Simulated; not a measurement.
## Quasi-harmonic thermodynamics of Mg3Sb2 (P-3m1)

Aim: the lattice, expansion, heat capacity and bulk modulus of Mg3Sb2 as it warms.

Program: an electronic-structure code. Level of theory: DFT LDA, scalar-relativistic, plane waves, PAW; PAW set soft_1. Results are calculated unless marked as measured.

The database entry behind the starting cell differs from later determinations by our own check (about 0.5 % long), so it need not match the best structure at ambient conditions.

### Step 1. Starting point

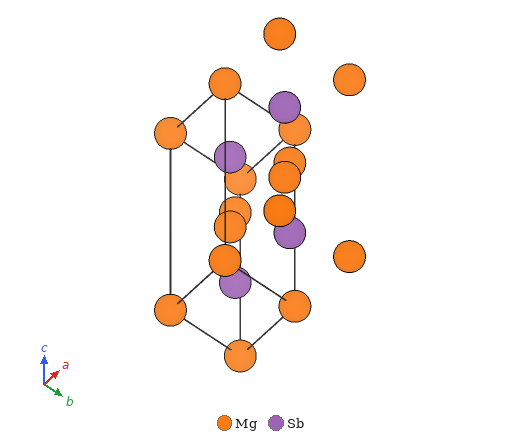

The cell as given, from a free direction (magnesium orange, antimony purple). 2×1×1 cells are drawn. Some periodic images of atoms are drawn too.

### Step 2. A first coarse run

Before spending time, one coarse run tells the gap and the pressure of the starting cell.

File input.yaml:

```yaml
crystal:
  lattice:
    - [4.582, 0.0, 0.0]
    - [-2.291, 3.9681284001, 0.0]
    - [0.0, 0.0, 7.244]
  atoms:
    - { symbol: Mg, position: [0.3333333333, 0.6666666667, 0.63] }
    - { symbol: Mg, position: [0.6666666667, 0.3333333333, 0.37] }
    - { symbol: Mg, position: [0.0, 0.0, 0.0] }
    - { symbol: Sb, position: [0.3333333333, 0.6666666667, 0.235] }
    - { symbol: Sb, position: [0.6666666667, 0.3333333333, 0.765] }
kpoints:
  mp_grid: { grid: [6, 6, 4] }
hamiltonian:
  xc: lda
  pseudopotentials: { kind: paw, paw: { folder: soft_1 }, xc_functional: pbe }
scf:
  occupations: { method: gaussian, width: 0.1 }
  lower_state_search: "off"
output:
  forces: true
  stress: true
  eigenvalues: true
```

Run with:

```console
$ dft run input.yaml --threads 8 --pin off --max-ram 16384MiB --backend cpu --events-out ev --progress --plain --runs-dir out
```

Numbers of over 12 decimals in the logs are rounded to 6 here.

What it wrote:

```text
Engine: dft, aarch64-unknown-linux-gnu
Pseudopotentials: kind: paw
Pseudopotential: Mg, paw, valence charge 10, recommended cutoff 420 eV (normal), soft_1/Mg.paw
Pseudopotential: Sb, paw, valence charge 15, recommended cutoff 420 eV (normal), soft_1/Sb.paw
Functional definition: SPW92
  exchange = slater_x
  correlation = pw_c
Crystal: 5 atoms, lattice volume = 131.710 Å³
Basis set: ecut = 420 eV, 2599 PW (Γ)
Bands: 36, of which v1, the nominal top of the filled ones, is band 30 counted from 1 (29 counted from 0)
Symmetry: 12 space group operations
Space group: P-3m1 (ITA 164), of the structure as read, at distance tolerance 5.1e-5 Å
k-points: 24 of 144
Non-local potential: Mg, projectors of the file, l = 0: 3, l = 1: 2, l = 2: 1
Non-local potential: Sb, projectors of the file, l = 0: 2, l = 1: 2, l = 2: 2, l = 3: 1
PAW form: soft (Blöchl's): semilocal exchange-correlation on the pseudo side does not see the compensation charge
PAW frozen core: Mg, regenerated for the run's functional, and the local potential with it (the file was generated under x = pbe(κ = 0.804, μ = 0.219515), c = pbe(β = 0.066725))
PAW frozen core: Sb, regenerated for the run's functional, and the local potential with it (the file was generated under x = pbe(κ = 0.804, μ = 0.219515), c = pbe(β = 0.066725))
PAW one-centre angular grid: Mg, 110 points (default); XC on 64 Gauss nodes
PAW one-centre angular grid: Sb, 590 points (default); XC on 64 Gauss nodes
Initial density: superposition of atomic densities (chi_scale 0.1, normalization cell, long waves kept (reshape's long-wave potential 0.05 eV rms))
Initial wavefunctions: pseudopotential atomic-orbital guess
Functional: x = slater, c = lda
SCF iter   1: F=—  HF=-18378.777468 eV  |F-HF|=—  |Δ(HF+E_count)|=         —  Δρ=2.73e-2  dr2=1.31e0  ethr=3.10e-3  ⟨swp⟩=7.9  Hψ=4117  notcnv=0
preconditioner: auto → Resta (q_TF=auto, 2.393 Å⁻¹)  ε∞=4.2  [insulator: Δε(μ)=0.321 eV  Ē_g=7.200 eV  σ=0.100 eV  W_gap=0.98  n_scr=34 (ndim 8)  ℏωp=12.9 eV  f_vac=0.003  D(μ)=0.02/eV (n_scr^D=0)  ε∞_Penn≈4.2]
SCF iter   2: F=—  HF=-18378.528021 eV  |F-HF|=—  |Δ(HF+E_count)|=   2.49e-1  Δρ=1.39e-2  dr2=2.51e-1  ethr=2.18e-3  ⟨swp⟩=4.0  Hψ=1635  notcnv=0  defer=34
SCF iter   3: F=—  HF=-18378.519396 eV  |F-HF|=—  |Δ(HF+E_count)|=   8.62e-3  Δρ=4.15e-3  dr2=2.63e-2  ethr=4.19e-4  ⟨swp⟩=2.3  Hψ=1120  notcnv=0  defer=34
SCF iter   4: F=—  HF=-18378.518847 eV  |F-HF|=—  |Δ(HF+E_count)|=   5.49e-4  Δρ=5.76e-4  dr2=6.26e-4  ethr=4.39e-5  ⟨swp⟩=2.0  Hψ=982  notcnv=0  defer=34
SCF iter   5: F=—  HF=-18378.519004 eV  |F-HF|=—  |Δ(HF+E_count)|=   1.56e-4  Δρ=1.39e-4  dr2=4.65e-5  ethr=1.04e-6  ⟨swp⟩=2.0  Hψ=1201  notcnv=0  defer=10
automatic band count: iteration 5 solves 35 bands in place of 36: the levels show a gap, and the empty bands left out lie too high to hold charge; the band table lists the bands solved (type scf.n_extra_bands for more)
SCF iter   6: F=—  HF=-18378.519010 eV  |F-HF|=—  |Δ(HF+E_count)|=   6.76e-6  Δρ=4.36e-5  dr2=3.93e-6  ethr=7.75e-8  ⟨swp⟩=2.0  Hψ=1491  notcnv=0  defer=10
SCF iter   7: F=—  HF=-18378.519011 eV  |F-HF|=—  |Δ(HF+E_count)|=   3.18e-7  Δρ=1.10e-5  dr2=1.96e-7  ethr=6.54e-9  ⟨swp⟩=2.0  Hψ=1550  notcnv=0  defer=10
SCF iter   8: F=-18378.519011 eV  HF=-18378.519011 eV  |F-HF|=5.17e-9  |Δ(HF+E_count)|=   4.41e-8  Δρ=2.34e-6  dr2=7.84e-9  ethr=1.67e-10  ⟨swp⟩=8.8  Hψ=3637  notcnv=0
SCF 1 converged in 8 iterations: F = -18378.519011 eV  dr2 = 7.84e-9
  greatest PAW one-centre occupation: 1.000 electrons in one spin orbital (limit 2), on the Mg atom at site 1 (counted from 0), in its partial waves of l = 0
SCF converged after 8 iterations
Free energy (F): -18378.519011 eV
Harris-Foulkes:  -18378.519011 eV  (|F-HF|=5.17e-9)
Internal energy: -18378.518813 eV  (E = F + TS)
E sigma→0 (E₀):  -18378.518912 eV
Entropy (-TS):   -0.000198 eV (-0.040 meV/atom)
Fermi energy:    7.125473 eV
--- Per-component energies (eV) ---
  E_band       = -1438.019715
  E_kinetic    = 542.088919
  E_local      = -8606.942219  (includes V_loc(G=0)·N_el)
  E_nonlocal   = 1378.779085
  E_hartree    = 3199.315294
  E_xc         = -275.146491
  E_vxc        = -284.133783  (∫ρ·V_xc dr)
  E_paw        = -9637.752065  (= ΣΔE_a)
  E_vpaw       = -866.435620  (= ΣTr[D̂ρ^β])
  E_aug_tail   = -0.000170  (compensation charges beyond the density's cutoff)
  E_ewald      = -4980.430225
  E_core_change = 1.569060  (= ΣΔE_core)
  E_smearing   = -0.000198  (= −TS)
  E_closure    = -0.000000  (closes the sum)
  Σ components = -18378.519011   (vs F -18378.519011, Δ=0.00e0)
--- Forces (eV/Å), atoms counted from 1 ---
  atom   1  Mg    -0.00000000    -0.00000000     0.14963214
  atom   2  Mg     0.00000000     0.00000000    -0.14963214
  atom   3  Mg    -0.00000000    -0.00000000     0.00000000
  atom   4  Sb    -0.00000000     0.00000000    -0.34447695
  atom   5  Sb     0.00000000    -0.00000000     0.34447695
  max |Σ_I F_I| component: 1.85e-17 eV/Å
--- Stress (GPa, compression-positive) ---
       -2.207700       0.000000      -0.000000
        0.000000      -2.207700      -0.000000
       -0.000000       0.000000      -1.475024
  P = ⅓ Tr σ = -1.9635 GPa (-19.635 kbar)
--- Band table (eV; the first three rows and the last of 24) ---
  k-point 0: bands = [... 26 lower, 5.9910, 6.6959, 6.6959, 7.0051, 8.0191, 8.2749, 10.1681, 10.1681, ... 1 higher]
  k-point 1: bands = [... 26 lower, 6.0809, 6.0809, 6.5964, 6.5964, 8.4297, 8.8658, 9.9621, 9.9621, ... 1 higher]
  k-point 2: bands = [... 26 lower, 6.2486, 6.2486, 6.4172, 6.4172, 8.8270, 8.8658, 9.8578, 9.8578, ... 1 higher]
  k-point 23: bands = [... 26 lower, 3.2112, 3.7330, 6.0738, 6.0738, 8.9335, 8.9335, 9.4337, 9.6667, ... 1 higher]
```

The job ended after 1 s (8 threads of Arm Neoverse V2, shared host; peak memory 0.51 GiB).

This step gave:

- pressure: -1.963 GPa
- volume per atom: 26.34 Å³/atom
- gap on the k-mesh: 0.2634 eV

Force by atom:

```tsv
atom	x (eV/Å)	y (eV/Å)	z (eV/Å)	size
Mg1	0.000	0.000	0.150	0.150
Mg2	0.000	0.000	-0.150	0.150
Mg3	0.000	0.000	0.000	0.000
Sb4	0.000	0.000	-0.344	0.344
Sb5	0.000	0.000	0.344	0.344
```

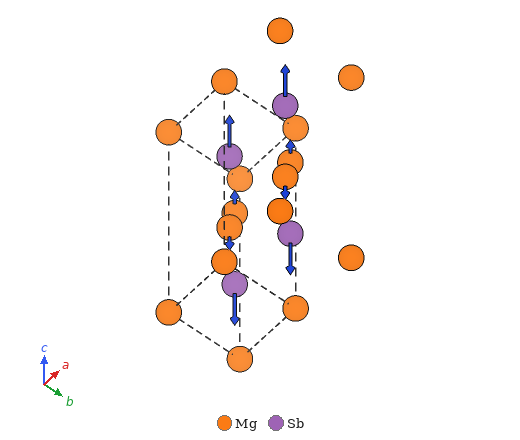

Force as arrows, the longest 0.344 eV/Å. 2×1×1 cells are drawn. Some periodic images of atoms are drawn too.

The start is under -2.0 GPa at this level and looks like an insulator or semiconductor on this mesh.

### Step 3. Finding the static equilibrium

Phonons are second derivatives about a minimum, so cell and atoms are relaxed first, inside the symmetry of the start.

input.yaml, the sections that differ from step 2:

```yaml
kpoints:
  mp_grid: { grid: [9, 9, 6] }
scf:
  occupations: { method: gaussian, width: 0.01 }
  lower_state_search: "off"
output:
  forces: true
  stress: true
  eigenvalues: true
  write_density: true
  write_potential: true
  elf: true
  volumetric_format: npy
relax:
  adjacent_minimum: "off"
  f_tol: 0.005
  max_steps: 80
  cell: { stress_tol: 0.05 }
# crystal, hamiltonian: as in step 2
```

What it wrote:

```text
[...]
Crystal: 5 atoms, lattice volume = 131.710 Å³
Basis set: ecut = 420 eV, 2599 PW (Γ)
Bands: 36, of which v1, the nominal top of the filled ones, is band 30 counted from 1 (29 counted from 0)
Symmetry: 12 space group operations
[...]
k-points: 62 of 486
[...]
SCF iter   1: F=—  HF=-18378.790158 eV  |F-HF|=—  |Δ(HF+E_count)|=         —  Δρ=2.72e-2  dr2=1.30e0  ethr=3.10e-3  ⟨swp⟩=8.2  Hψ=10746  notcnv=0
[...]
SCF iter   8: F=-18378.532102 eV  HF=-18378.532102 eV  |F-HF|=2.46e-9  |Δ(HF+E_count)|=   4.12e-8  Δρ=1.88e-6  dr2=5.21e-9  ethr=1.67e-10  ⟨swp⟩=15.2  Hψ=16804  notcnv=0
SCF 1 converged in 8 iterations: F = -18378.532102 eV  dr2 = 5.21e-9
[...]
relax step   1: F+E_penalty+E_count = -18378.53210217 eV  Δ(F+E_penalty+E_count) = +0.000e0 eV  max|allowed force component| = 3.464e-1 eV/Å  Δτ_max = 0.0000 Å  P = -1.961 GPa  Ω = 131.710 Å³  (8 SCF iters, dr2 threshold 1.00e-7 eV, accepted)
Crystal: 5 atoms, lattice volume = 123.519 Å³
Basis set: ecut = 420 eV, 2429 PW (Γ)
[...]
iter 1 solved again at ethr=3.18e-5 eV; its pass at ethr=3.10e-3 eV (dr2=1.91e-2 eV) is discarded
[...]
SCF iter   6: F=-18378.594645 eV  HF=-18378.594645 eV  |F-HF|=5.56e-8  |Δ(HF+E_count)|=   1.57e-7  Δρ=6.79e-6  dr2=5.68e-8  ethr=8.33e-10  ⟨swp⟩=11.1  Hψ=18120  notcnv=0
SCF 2 converged in 6 iterations: F = -18378.594645 eV  dr2 = 5.68e-8
[...]
relax step   2: F+E_penalty+E_count = -18378.59464490 eV  Δ(F+E_penalty+E_count) = -6.254e-2 eV  max|allowed force component| = 2.657e-1 eV/Å  Δτ_max = 0.1202 Å  P = +0.262 GPa  Ω = 123.519 Å³  energy of the carried Pulay correction = +5.966e-4 eV  (6 SCF iters, dr2 threshold 5.00e-7 eV, accepted)
Crystal: 5 atoms, lattice volume = 124.937 Å³
[...]
SCF iter   6: F=-18378.607171 eV  HF=-18378.607171 eV  |F-HF|=2.17e-8  |Δ(HF+E_count)|=   3.75e-7  Δρ=5.16e-6  dr2=5.29e-8  ethr=8.33e-10  ⟨swp⟩=11.2  Hψ=17072  notcnv=0
SCF 3 converged in 6 iterations: F = -18378.607171 eV  dr2 = 5.29e-8
relax step   3: F+E_penalty+E_count = -18378.60717120 eV  Δ(F+E_penalty+E_count) = -1.253e-2 eV  max|allowed force component| = 1.554e-2 eV/Å  Δτ_max = 0.0460 Å  P = -0.078 GPa  Ω = 124.937 Å³  energy of the carried Pulay correction = +4.906e-4 eV  (6 SCF iters, dr2 threshold 5.00e-7 eV, accepted)
[...]
relax step   4: F+E_penalty+E_count = -18378.60732601 eV  Δ(F+E_penalty+E_count) = -1.548e-4 eV  max|allowed force component| = 3.685e-3 eV/Å  Δτ_max = 0.0034 Å  P = -0.016 GPa  Ω = 124.756 Å³  energy of the carried Pulay correction = +5.041e-4 eV  (4 SCF iters, dr2 threshold 3.25e-8 eV, accepted)
[...]
SCF iter   5: F=-18378.606842 eV  HF=-18378.606842 eV  |F-HF|=3.64e-12  |Δ(HF+E_count)|=  3.27e-11  Δρ=1.32e-7  dr2=3.41e-11  ethr=1.00e-12  ⟨swp⟩=6.0  Hψ=11036  notcnv=0
SCF 5 converged in 5 iterations: F = -18378.606842 eV  dr2 = 3.41e-11
relax step   5: F+E_penalty+E_count = -18378.60684222 eV  Δ(F+E_penalty+E_count) = +4.838e-4 eV  max|allowed force component| = 3.694e-3 eV/Å  Δτ_max = 0.0000 Å  P = -0.017 GPa  Ω = 124.756 Å³  stress off target by 1.81e-2 GPa  SCF on the basis re-selected at this cell (its energy is not comparable with the rows above)  (5 SCF iters)
basis re-selected at this cell: Δ(F+E_penalty+E_count) = +4.838e-4 eV, ΔP = -0.001 GPa vs the last step (what re-selecting the basis moved, of the pressure what is left beyond the Pulay correction that the steps carried, after the strain that the cell walked since its last selection, with what the two solves' SCF thresholds leave and, on support functions, any second-order correction that the steps lacked; it is no measure of the basis error at this ecutwfc). The dense FFT grid was sized anew with the basis: this SCF ran on 32×32×48 points, the steps before it on 32×32×50, so part of this shift can come from that change (see relax.cell in the input reference). [rest of the remark cut]
SCF converged after 5 iterations
Free energy (F): -18378.606842 eV
[...]
Internal energy: -18378.606842 eV  (E = F + TS)
E sigma→0 (E₀):  -18378.606842 eV
Fermi energy:    7.786605 eV
[...]
--- Forces (eV/Å), atoms counted from 1 ---
  atom   1  Mg     0.00000000     0.00000000     0.00369444
  atom   2  Mg    -0.00000000    -0.00000000    -0.00369444
  atom   3  Mg     0.00000000     0.00000000     0.00000000
  atom   4  Sb    -0.00000000    -0.00000000     0.00192986
  atom   5  Sb     0.00000000     0.00000000    -0.00192986
  max |Σ_I F_I| component: 1.85e-17 eV/Å
--- Stress (GPa, compression-positive) ---
       -0.018101       0.000000       0.000000
        0.000000      -0.018101      -0.000000
        0.000000      -0.000000      -0.013472
  P = ⅓ Tr σ = -0.0166 GPa (-0.166 kbar)
--- Band table (eV; the first three rows and the last of 62) ---
  k-point 0: bands = [... 26 lower, 6.5722, 7.3071, 7.3071, 7.7292, 8.9256, 8.9670, 10.8111, 10.8111, ... 2 higher]
  k-point 1: bands = [... 26 lower, 6.6177, 6.9335, 7.2565, 7.2565, 9.0408, 9.4806, 10.6707, 10.6707, ... 2 higher]
  k-point 2: bands = [... 26 lower, 6.7455, 6.7455, 7.1171, 7.1171, 9.2607, 9.8043, 10.5044, 10.5044, ... 2 higher]
  k-point 61: bands = [... 26 lower, 3.5365, 4.2451, 6.6946, 6.6946, 9.5035, 9.5035, 10.2250, 10.3556, ... 2 higher]
--- Relaxed structure (4 steps of the walk, 4 accepted, 1 SCFs on fresh bases) ---
  F+E_penalty+E_count = -18378.60684222 eV   max|allowed force component| = 3.694e-3 eV/Å   (the final SCF, on the basis selected at the relaxed cell)
  cell:  # Å, volume = 124.7563 Å³
    - [4.499230, 0, -2.0964296432708992e-17]
    - [-2.249615, 3.896448, 1.0482148216354491e-17]
    - [-3.3143902959256886e-17, 0, 7.116318]
  atoms:
    - { symbol: Mg, position: [0.333333, 0.666667, 0.632146] }
    - { symbol: Mg, position: [0.666667, 0.333333, 0.367854] }
    - { symbol: Mg, position: [0, 0, 0] }
    - { symbol: Sb, position: [0.333333, 0.666667, 0.224540] }
    - { symbol: Sb, position: [0.666667, 0.333333, 0.775460] }
```

The job ended after 12 s (8 threads; peak memory 0.64 GiB).

The steps of the relaxation:

```tsv
step	energy less that of the first step (eV)	largest force component (eV/Å)	pressure (GPa)	volume (Å³)
1	0.0000	0.3464	-1.96	131.71
2	-0.0625	0.2657	0.26	123.52
3	-0.0751	0.0155	-0.08	124.94
4	-0.0752	0.0037	-0.02	124.76
5*	-0.0747	0.0037	-0.02	124.76
```

Relaxation steps marked * repeat the geometry before them on a plane-wave basis chosen anew for their cell, so energy and pressure can jump there.

The run keeps the 12 symmetry operations that it works with, so distortions that break them were not tested.

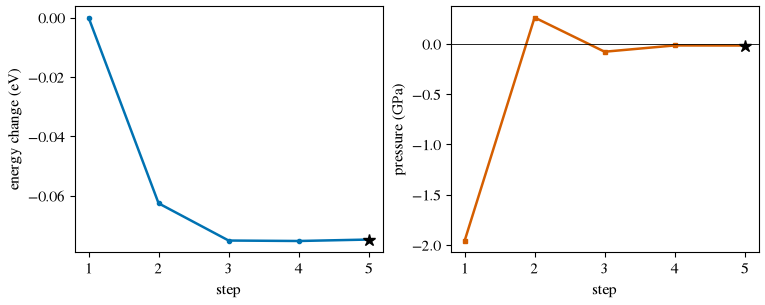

Energy and pressure along the relaxation. Stars mark steps on a basis chosen anew.

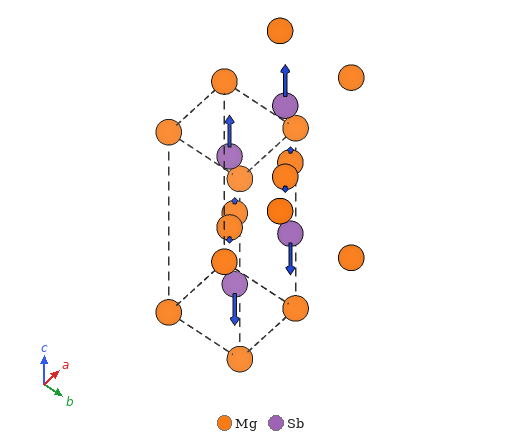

Displacements in the relaxation, exaggerated, measured against the changing cell; the longest in the cell stands for 0.07 Å. 2×1×1 cells are drawn. Some periodic images of atoms are drawn too.

```tsv
conventional cell, symmetrised	before	after	change
a (Å)	4.582	4.499	-1.8 %
b (Å)	4.582	4.499	-1.8 %
c (Å)	7.244	7.116	-1.8 %
volume (Å³/atom)	26.34	24.95	-5.3 %
```

The atoms that moved most (Å, as changes of fractional coordinates times the final cell):

```tsv
atom	dx	dy	dz	length
Sb5	0.000	0.000	0.074	0.074
Sb4	0.000	0.000	-0.074	0.074
Mg2	0.000	0.000	-0.015	0.015
Mg1	0.000	0.000	0.015	0.015
```

This step gave:

| Property | Result |
| --- | --- |
| pressure | -0.01656 GPa |
| gap on the k-mesh | 0.1164 eV |
| volume per atom | 24.95 Å³/atom |

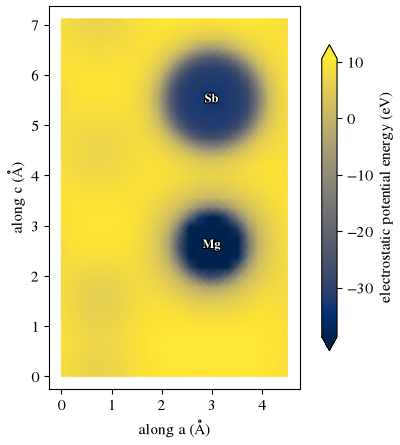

Electrostatic potential energy in the ac plane at fractional y = 0.333, with atoms of Mg and Sb within 0.2 Å of it. With pseudopotentials it is smooth inside the atoms' cores, unlike the true potential.

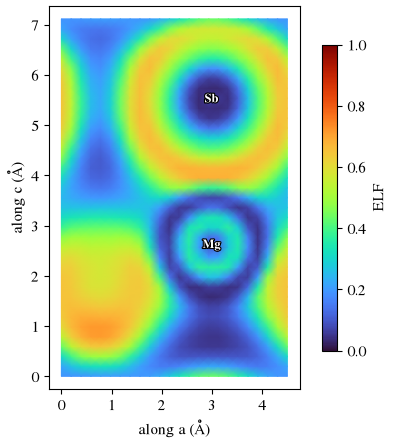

ELF in the ac plane at fractional y = 0.333, with atoms of Mg and Sb within 0.2 Å of it. It is the smooth field of the valence electrons, not physical close to the nuclei.

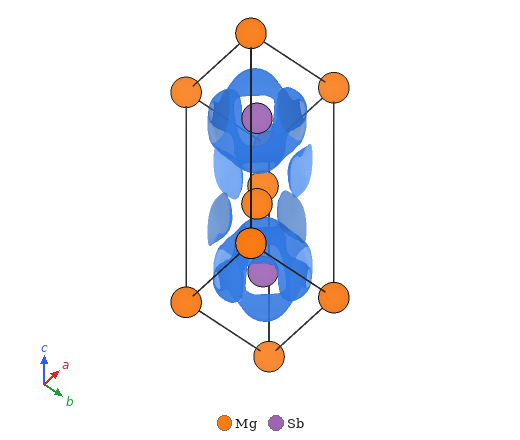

Surface of ELF = 0.65.

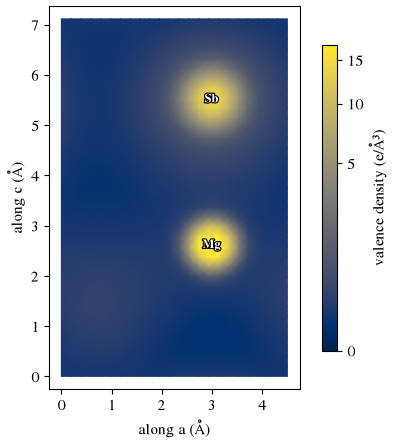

Valence density in the ac plane at fractional y = 0.333, with atoms of Mg and Sb within 0.2 Å of it. It is the smooth field of the valence electrons, not physical close to the nuclei. The colour scale is stretched toward low values.

The relaxation ends with a largest force component of 0.0037 eV/Å and a pressure of -0.02 GPa.

### Step 4. Tight relaxation

The relaxation is repeated with tighter thresholds on force and stress, since phonons are sensitive to what is left; a change of mesh or smearing in the input moves the cell too.

input.yaml, the sections that differ from step 3:

```yaml
crystal:
  lattice:
    - [4.4992304225, 0.0, 0.0]
    - [-2.2496152113, 3.8964478434, 0.0]
    - [0.0, 0.0, 7.1163183358]
  atoms:
    - { symbol: Mg, position: [0.3333333333, 0.6666666667, 0.6321459286] }
    - { symbol: Mg, position: [0.6666666667, 0.3333333333, 0.3678540714] }
    - { symbol: Mg, position: [0.0, 0.0, 0.0] }
    - { symbol: Sb, position: [0.3333333333, 0.6666666667, 0.2245403186] }
    - { symbol: Sb, position: [0.6666666667, 0.3333333333, 0.7754596814] }
kpoints:
  mp_grid: { grid: [10, 10, 6] }
output:
  forces: true
  stress: true
  eigenvalues: true
relax:
  adjacent_minimum: "off"
  f_tol: 0.001
  max_steps: 60
  cell: { stress_tol: 0.01 }
# hamiltonian, scf: as in step 3
```

What it wrote:

```text
[...]
Crystal: 5 atoms, lattice volume = 124.756 Å³
Basis set: ecut = 420 eV, 2429 PW (Γ)
Bands: 36, of which v1, the nominal top of the filled ones, is band 30 counted from 1 (29 counted from 0)
Symmetry: 12 space group operations
[...]
k-points: 72 of 600
[...]
cell:  # Å, volume = 124.7125 Å³
    - [4.498618, 2.8863565505104856e-11, 0]
    - [-2.249309, 3.895917, 0]
    - [0, 0, 7.115757]
  atoms:
    - { symbol: Mg, position: [0.333333, 0.666667, 0.632270] }
    - { symbol: Mg, position: [0.666667, 0.333333, 0.367730] }
    - { symbol: Mg, position: [0, 0, 0] }
    - { symbol: Sb, position: [0.333333, 0.666667, 0.224603] }
    - { symbol: Sb, position: [0.666667, 0.333333, 0.775397] }
[key lines of the parts left out:]
SCF converged after 8 iterations
Free energy (F): -18378.607443 eV
Fermi energy:    7.790463 eV
P = ⅓ Tr σ = 0.0047 GPa (0.047 kbar)
```

It took 7.3 s on 8 threads; peak memory 0.64 GiB; 54 s of CPU time.

Little changed from the start: no atom moved by 0.005 Å and no cell edge by 0.1 %.

Numbers from this step:

```yaml
pressure: 0.004706 GPa
gap_on_the_k_mesh: 0.1153 eV
volume_per_atom: 24.94 Å³/atom
```

The residual pressure is 0.0047 GPa, small enough for phonons.

(Continued in part 2 of 2.)

[Logs are printed without paths, hosts, clocks, repeated set-up lines and the standing remarks that a program may print on its own settings, such as how far it seeks lower states.]

[Hosts, paths, dates, database ids (printed as entryN), source tags and the programs' standing remarks are cut or masked in the printed files.]

[A step with changed settings may run another functional than the one named; its input shows which.]
